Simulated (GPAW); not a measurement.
**How BaO absorbs and reflects light**

Wanted: where BaO starts to absorb, how strongly, and its refractive index. The cell comes from an older database entry, whose edges can differ from later determinations, mostly by under a per cent.

Calculated with GPAW 26.7.0; DFT, PBE, plane-wave PAW (GPAW data sets), scalar-relativistic, RPA, optical limit.

The database entry behind the starting cell differs from later determinations by our own check (about 0.7 % short), so it need not match the best structure at ambient conditions.

### Step 1. The structure

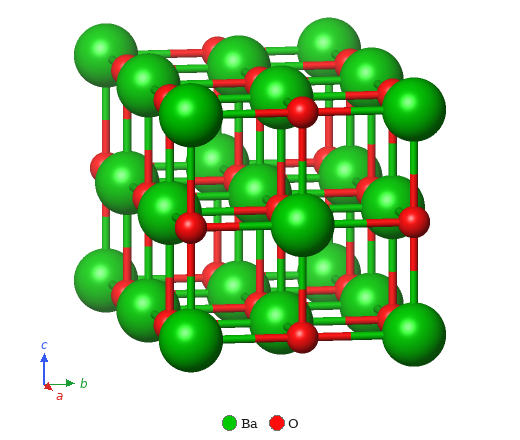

The starting structure, seen slightly off an axis (barium green, oxygen red). 2×1×1 cells are drawn. This picture shows the conventional cell, with its axes. Some periodic images of atoms are drawn too.

Coordinates:

```xyz
2
Lattice="0.0000 2.7500 2.7500 2.7500 0.0000 2.7500 2.7500 2.7500 0.0000" Properties=species:S:1:pos:R:3 pbc="T T T"
Ba    0.0000    0.0000    0.0000
O     2.7500    2.7500    2.7500
```

### Step 2. Bands for the response

At the fixed density, many empty bands are solved on the mesh of the response, since the spectrum sums over them.

This step: DFT, PBE, plane-wave PAW (GPAW data sets), scalar-relativistic, bands at fixed density (GPAW 26.7.0).

Input file nscf.py:

```python
from ase.dft.bandgap import bandgap
from gpaw import GPAW, FermiDirac

calc = GPAW('gs.gpw').fixed_density(kpts={'size': (11, 11, 11), 'gamma': True}, nbands=46, convergence={'bands': 40},
                                    occupations=FermiDirac(0.001), txt='nscf.txt')
print('gap (eV)', bandgap(calc, output=None)[0])
print('direct gap (eV)', bandgap(calc, direct=True, output=None)[0])
print('top band over the Fermi level (eV)', min(calc.get_eigenvalues(kpt=k)[39] for k in range(len(calc.get_ibz_k_points()))) - calc.get_fermi_level())
calc.write('full.gpw', mode='all')
```

Launch:

```sh
$ OMP_NUM_THREADS=1 python nscf.py
```

Numbers of over 12 decimals in the logs are rounded to 6 here.

The log of the run:

```text
Diagonalizing LCAO Hamiltonian
Converting LCAO to pw mode
convergence criteria:
- Maximum integral of absolute [eigenst]ate change: 4e-08 eV^2 / valence electron
maximum number of iterations: 150

SCF iterations
|iter     |      energy | eigst |  dens |
|iter:   1||             | +3.80 |       |
|iter:   2||             | +2.51 |       |
|iter:   3||             | +1.50 |       |
|iter:   4||             | +0.35 |       |
|iter:   5||             | -0.69 |       |
|iter:   6||             | -1.65 |       |
|iter:   7||             | -2.56 |       |
|iter:   8||             | -3.48 |       |
|iter:   9||             | -4.41 |       |
|iter:  10||             | -5.32 |       |
|iter:  11||             | -6.17 |       |
|iter:  12||             | -6.93 |       |
|iter:  13||             | -7.51c|       |
SCF steps: 13
  __  _  _
 | _ |_)|_||  |
 |__||  | ||/\| - 26.7.0

Versions:
  Python: 3.12.14
  ASE:    3.29.0
  Numpy:  2.5.5
  Scipy:  1.18.1
  Libxc:  7.0.0

Input parameters:
  mode=PW(ecut=500.0),
  convergence={'bands': 40},
  gpts=array([21, 21, 21]),
  kpts=MonkhorstPack(size=(11, 11, 11), gamma=True),
  maxiter=150,
  nbands=46,
  occupations=Occupations(name='fermi-dirac', width=0.001, fixmagmom=False),
  parallel={},
  xc=XC(name='PBE')

--- standard output ---
gap (eV) 1.979294
direct gap (eV) 2.067425
top band over the Fermi level (eV) 38.340307
```

Elapsed: 80 s, on 1 thread of Arm Neoverse V1, shared host; peak memory 0.19 GiB.

This step gave:

- gap on the k-mesh: 1.979 eV
- direct gap on the mesh: 2.067 eV

### Step 3. Dielectric function, RPA

Transitions between filled and empty bands, summed over the zone, give the optical response, so mesh, band count and broadening shape it.

The induced potential is part of this response.

This step: DFT, PBE, plane-wave PAW (GPAW data sets), scalar-relativistic, RPA, optical limit (GPAW 26.7.0).

Input file df.py:

```python
from gpaw.response.df import DielectricFunction

df = DielectricFunction('full.gpw', frequencies={'type': 'nonlinear', 'domega0': 0.03, 'omega2': 8},
                        ecut=50,
                        eta=0.15,
                        nbands=40,
                        txt='df.txt')
for direction in ['x']:
    df.get_dielectric_function(xc='RPA', direction=direction, filename=f'df_{direction}.csv')
```

Launch:

```sh
$ OMP_NUM_THREADS=1 python df.py
```

The log of the run:

```text
Using integrator: PointIntegrator
NonLinearFrequencyDescriptor(from 0.000 to 70.275 eV, 506 points)
Nonperiodic BCs:  [False False False]
Using integrator: PointIntegrator
NonLinearFrequencyDescriptor(from 0.000 to 70.275 eV, 506 points)
Nonperiodic BCs:  [False False False]

Calculating chi0 body with:
    Ground state adapter containing:
    Number of spins: 1
    Number of kpoints: 1331
    Number of irreducible kpoints: 56
    Number of completely occupied states: 8
    Number of partially occupied states: 8

    Linear response parametrization:
    q_c: [0.0, 0.0, 0.0]
    Number of frequency points: 506
    Planewave cutoff: 50.0
    Number of bands: 40
    Number of planewaves: 27
    Broadening (eta): 0.15

Integrating chi0 body.

Symmetries of q_c:
    Direct symmetries (Uq -> q): 48
    Indirect symmetries (TUq -> q): 0
In total 48 allowed symmetries.

56 groups of equivalent kpoints. 95.792637% reduction.

Integral kind: spectral function

Calculating chi0 optical extensions with:
    Ground state adapter containing:
    Number of spins: 1
    Number of kpoints: 1331
    Number of irreducible kpoints: 56
    Number of completely occupied states: 8
    Number of partially occupied states: 8

    Linear response parametrization:
    Number of frequency points: 506
    Planewave cutoff: 50.0
    Number of bands: 40
    Number of planewaves: 27
    Broadening (eta): 0.15
Integrating chi0 head and wings.

Symmetries of q_c:
    Direct symmetries (Uq -> q): 48
    Indirect symmetries (TUq -> q): 0
In total 48 allowed symmetries.

56 groups of equivalent kpoints. 95.792637% reduction.

Integral kind: spectral function wings
```

Elapsed: 11 s, on 1 thread; peak memory 0.24 GiB.

Numbers from this step:

```
electronic dielectric constant ε∞, mean over x, y and z (by symmetry where fewer were run) : 4.091
main peak of Im epsilon, first axis                                                        : 7.608 eV
centre of weight of the strongest loss peak in the window                                  : 10.90 eV
```

Some rows of df_x.csv (energy; Re and Im without local fields; Re and Im with them):

```text
0.000000, 4.482149, 0.000000, 4.090708, 0.000000
0.429336, 4.499403, 0.012309, 4.106446, 0.011229
0.878195, 4.557713, 0.027724, 4.159647, 0.025300
1.347938, 4.678150, 0.052889, 4.269587, 0.048300
1.840057, 4.930064, 0.128563, 4.499789, 0.117661
2.356191, 5.259415, 0.552832, 4.797333, 0.502340
2.898142, 5.077998, 0.787120, 4.627820, 0.714872
3.467895, 4.909171, 0.905620, 4.476920, 0.823280
4.067647, 5.005993, 1.227703, 4.582114, 1.135763
4.699832, 5.203891, 1.839757, 4.775068, 1.697120
5.367152, 5.321494, 2.260860, 4.850140, 2.109564
6.072622, 5.666834, 3.376846, 5.189767, 3.156288
6.819608, 3.804827, 4.407446, 3.329973, 4.190488
7.611886, 2.842752, 6.232527, 2.505416, 5.804797
8.453705, 0.981736, 4.701341, 0.684580, 4.318309
9.349861, -0.075129, 3.440321, -0.211344, 3.166536
10.305790, 0.012637, 1.624397, -0.235624, 1.561654
11.327680, 1.103593, 0.790229, 0.619119, 0.713124
12.422601, 1.855098, 1.455454, 1.110578, 1.339010
13.598673, 2.245099, 2.205698, 1.176804, 1.218421
```

Values under the direct gap are tails of Lorentzian lines. The Im ε, E ∥ x by photon energy; read off at these points:

| photon energy (eV) | Im ε, E ∥ x |
| --- | --- |
| 0.0 | 0 |
| 1.0 | 0.0300 |
| 2.0 | 0.200 |
| 3.0 | 0.862 |
| 4.0 | 1.21 |
| 5.0 | 1.82 |
| 6.0 | 3.12 |
| 6.7 | 4.76 |
| 7.0 | 4.23 |
| 7.6 | 5.79 |
| 8.0 | 5.20 |
| 8.5 | 4.22 |
| 9.0 | 3.47 |
| 10.0 | 2.14 |
| 11.0 | 0.971 |
| 12.0 | 0.976 |
| 13.0 | 1.23 |
| 13.2 | 1.49 |

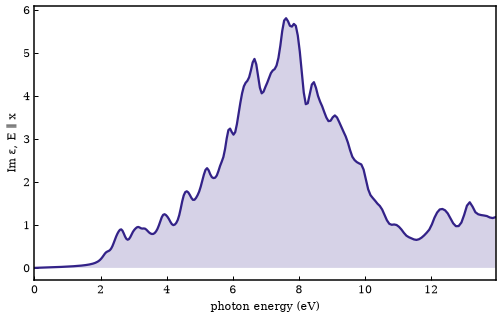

Im ε, E ∥ x, plotted against photon energy.

Re ε, E ∥ x against photon energy:

| photon energy (eV) | Re ε, E ∥ x |
| --- | --- |
| 0 | 4.09 |
| 1 | 4.18 |
| 2 | 4.62 |
| 3 | 4.63 |
| 4 | 4.61 |
| 5 | 5.17 |
| 6 | 5.02 |
| 7 | 3.68 |
| 8 | 0.489 |
| 9 | 0.364 |
| 10 | -0.535 |
| 11 | 0.322 |
| 12 | 1.45 |
| 13 | 1.56 |

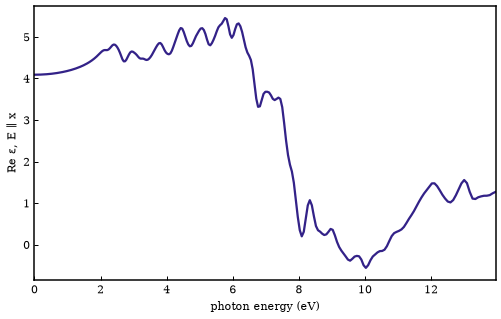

Re ε, E ∥ x, plotted against photon energy.

The loss function −Im 1/ε at q → 0, E ∥ x has structure finer than the step of the table below, so its rows give means over 0.5 eV, whole bins alone (the curve runs from 0 to 14.0 eV). Peaks (eV: height): 10.74: 0.969, 12.59: 0.488, 13.34: 0.449.

Values under the direct gap are tails of Lorentzian lines. The loss function −Im 1/ε at q → 0, E ∥ x by energy loss; means over each step:

```csv
energy loss (eV),"loss function −Im 1/ε at q → 0, E ∥ x"
0.5,7.9e-4
1.0,0.00174
1.5,0.00334
2.0,0.0104
2.5,0.0315
3.0,0.0385
3.5,0.0397
4.0,0.0477
4.5,0.0546
5.0,0.0646
5.5,0.0730
6.0,0.0856
6.5,0.113
7.0,0.138
7.5,0.141
8.0,0.200
8.5,0.243
9.0,0.286
9.5,0.348
10.0,0.470
10.5,0.752
11.0,0.940
11.5,0.600
12.0,0.342
12.5,0.445
13.0,0.356
13.5,0.432
```

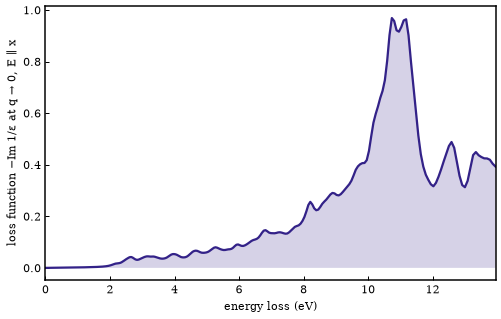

Loss function −Im 1/ε at q → 0, E ∥ x, plotted against energy loss.

Values under the direct gap are tails of Lorentzian lines. The Im ε, E ∥ x by photon energy; read off at these points:

```
photon energy (eV)  without local fields  with local fields
               0.0                     0                  0
               1.0                0.0329             0.0300
               2.0                 0.218              0.200
               3.0                 0.949              0.862
               4.0                  1.31               1.21
               5.0                  1.98               1.82
               6.0                  3.33               3.12
               6.7                  4.99               4.76
               7.0                  4.53               4.23
               7.6                  6.22               5.79
               8.0                  5.52               5.20
               8.5                  4.60               4.22
               9.0                  3.86               3.47
              10.0                  2.27               2.14
              11.0                  1.04              0.971
              12.0                  1.08              0.976
              13.0                  1.63               1.23
```

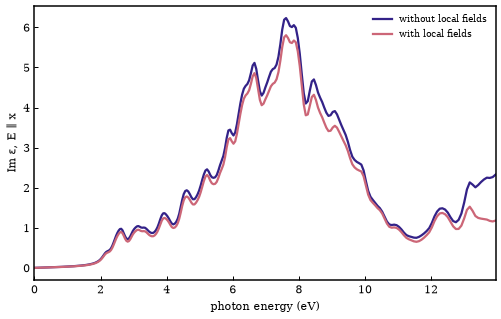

Im ε, E ∥ x against photon energy.

Table of refractive index n and extinction k by photon energy:

| photon energy (eV) | n | k |
| --- | --- | --- |
| 0 | 2.02 | 0 |
| 1 | 2.04 | 0.00735 |
| 2 | 2.15 | 0.0464 |
| 3 | 2.16 | 0.199 |
| 4 | 2.17 | 0.279 |
| 5 | 2.31 | 0.394 |
| 6 | 2.34 | 0.668 |
| 7 | 2.15 | 0.982 |
| 8 | 1.69 | 1.54 |
| 9 | 1.39 | 1.25 |
| 10 | 0.914 | 1.17 |
| 11 | 0.820 | 0.592 |
| 12 | 1.27 | 0.385 |
| 13 | 1.33 | 0.463 |

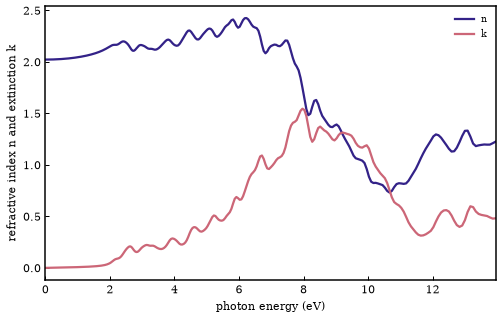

Refractive index n and extinction k against photon energy.

From ε follow the optical constants at some laser and lamp lines:

```csv
wavelength (nm),n,k,R (%),1/α
1064,2.05,0.009,11.9,9.2 µm
800,2.08,0.016,12.4,4.1 µm
633,2.14,0.040,13.2,1.3 µm
450,2.11,0.168,13.0,213 nm
405,2.15,0.213,13.8,151 nm
308,2.16,0.274,14.1,89 nm
248,2.31,0.393,16.8,50 nm
```

Below the direct gap, k and the depth come from the tails of the Lorentzian lines, not from transitions.

Rows near the edge hang on the gap, which this functional as a rule makes too small, and phonon-assisted absorption is left out.

### Step 4. Outcome

| Property | Result |
| --- | --- |
| electronic dielectric constant ε∞, mean over x, y and z (by symmetry where fewer were run) (RPA) | 4.09 |
| main peak of Im epsilon, first axis | 7.61 eV |
| centre of weight of the strongest loss peak in the window, first axis | 10.9 eV |

**Reading.** At this level (PBE, RPA) BaO has ε∞ = 4.09 and n = 2.04 at 1550 nm, and Im ε peaks at 7.6 eV. On the mesh the gap is 1.98 eV and the least direct gap 2.07 eV, so on this mesh the band edges lie at different points. Local fields change the static value along x from 4.48 to 4.09 (-9 %). Distinct maxima of Im ε, read by a parabola through the highest points, lie at 6.65 eV (4.9), 7.61 eV (5.8), 8.44 eV (4.3) and 13.16 eV (1.5). Excitons and phonon-assisted transitions are missing; PBE gaps are as a rule too small, which pulls the onset down and ε∞ up. Spin-orbit coupling is left out although heavy atoms are present. The sum runs over mesh points, so small or evenly spaced maxima can still be ripples of the mesh. In this version of GPAW the matrix elements of the optical limit are incomplete, which can lower ε − 1 by up to a tenth where first-row anions or d states rule, and shift it by more in d metals.

[Machine, clock and banner lines and Python warnings are left out of the logs.]

[Logs are printed without paths, hosts, clocks, repeated set-up lines and the standing remarks that a program may print on its own settings, such as how far it seeks lower states.]

[Hosts, paths, dates, database ids (printed as entryN), source tags and the programs' standing remarks are cut or masked in the printed files.]
